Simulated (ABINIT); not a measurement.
Two runs on LaWN3 (R3m).

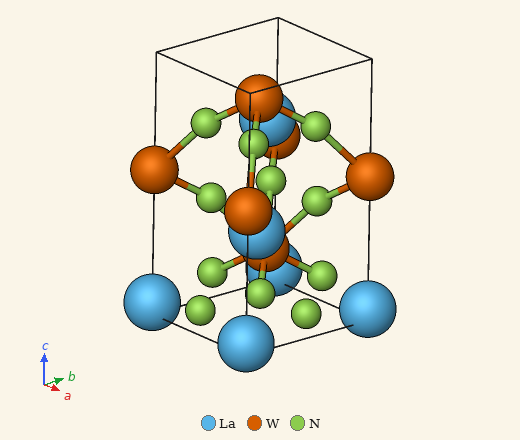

The structure (lanthanum blue, tungsten orange, nitrogen green). Some periodic images of atoms are drawn too.

```cif
data_structure
_symmetry_space_group_name_H-M 'P 1'
_symmetry_Int_Tables_number 1
_cell_length_a 4.0475
_cell_length_b 4.0475
_cell_length_c 4.0475
_cell_angle_alpha 89.572
_cell_angle_beta 89.572
_cell_angle_gamma 89.572
_cell_volume 66.30
loop_
_atom_site_label
_atom_site_type_symbol
_atom_site_fract_x
_atom_site_fract_y
_atom_site_fract_z
_atom_site_occupancy
La1 La 0.04542 0.04542 0.04542 1
W2 W 0.55081 0.55081 0.55081 1
N3 N 0.08692 0.59593 0.59593 1
N4 N 0.59593 0.59593 0.08692 1
N5 N 0.59593 0.08692 0.59593 1
```

The cell and positions are those that the Materials Project relaxed with its own functionals (PBE, PBE+U or r2SCAN), kept fixed. Spin-orbit coupling is left out unless a run names it.

The first (ABINIT, G0W0 on PBEsol, norm-conserving files, 2×2×2 mesh, 63 bands, screening to 106.1 eV, Godby-Needs plasmon pole) moved the gap on the mesh from 0.90 eV to 1.55 eV.

Question: What gap does the second give (ABINIT, evGW on PBEsol, norm-conserving files, 2×2×2 mesh, 63 bands, screening to 106.1 eV, Godby-Needs plasmon pole, carried to self-consistency)?

1.72 eV, that is +0.17 eV from the first. Updating W too weakens the screening and widens the gap further.

A denser mesh or path gives a starting gap of 0.68 eV: the GW mesh misses a band edge, so its gaps are not the fundamental one.

The 2×2×2 mesh is coarse for this cell, which bears on the long-range parts of exchange and screening.

Measured cost of this study's runs, whether or not they are used above (ABINIT, PBEsol, LaWN3, 5 atoms, cutoff 50 Ha), on shared hosts:

| run | k-mesh | bands | screening cutoff | frequencies | hardware | runs | wall time |
| --- | --- | --- | --- | --- | --- | --- | --- |
| SCF | 6×6×6 | – | – | – | 8 MPI ranks of Intel Xeon Platinum 8375C at 2.90GHz (Ice Lake) | 1 | 2.6 min |
| states at fixed density | 2×2×2 | 69 | – | – | 4 MPI ranks × 2 threads of Intel Xeon Platinum 8375C at 2.90GHz (Ice Lake) | 1 | 42 s |
| screening | 2×2×2 | 63 | 3.9 Ha | plasmon pole | 8 MPI ranks of Intel Xeon Platinum 8375C at 2.90GHz (Ice Lake) | 1 | 16 s |
| G0W0 self-energy | 2×2×2 | 63 | 3.9 Ha | plasmon pole | 8 MPI ranks of Intel Xeon Platinum 8375C at 2.90GHz (Ice Lake) | 1 | 7.2 s |
| screening, one cycle | 2×2×2 | 63 | 3.9 Ha | plasmon pole | 8 MPI ranks of Intel Xeon Platinum 8375C at 2.90GHz (Ice Lake) | 4 | 10 to 15 s each |
| evGW self-energy, one cycle | 2×2×2 | 63 | 3.9 Ha | plasmon pole | 8 MPI ranks of Intel Xeon Platinum 8375C at 2.90GHz (Ice Lake) | 2 | 22 to 25 s each |

Each time is that of one step. Some steps read the files of earlier runs, which need not all be listed here.

[Paths, hosts, dates, memory and timing lines, banners, echoed tables and standing remarks are left out of the program output.]

[Logs are printed without paths, hosts, clocks, repeated set-up lines and the standing remarks that a program may print on its own settings, such as how far it seeks lower states.]

[Runs of the session that timed out or met a known fault of the program may be left out.]

[Hosts, paths, dates, database ids (printed as entryN), source tags and the programs' standing remarks are cut or masked in the printed files.]

[G0W0 gaps are taken among the corrected bands and points alone; a level outside them can change the order at an edge.]

[Where the unnamed code stands beside ABINIT at settings called matched, ABINIT's density can come from a denser mesh and the files from another edition; pairs whose starting gaps differed by over 0.03 eV were left out, so agreement reads better than it is.]
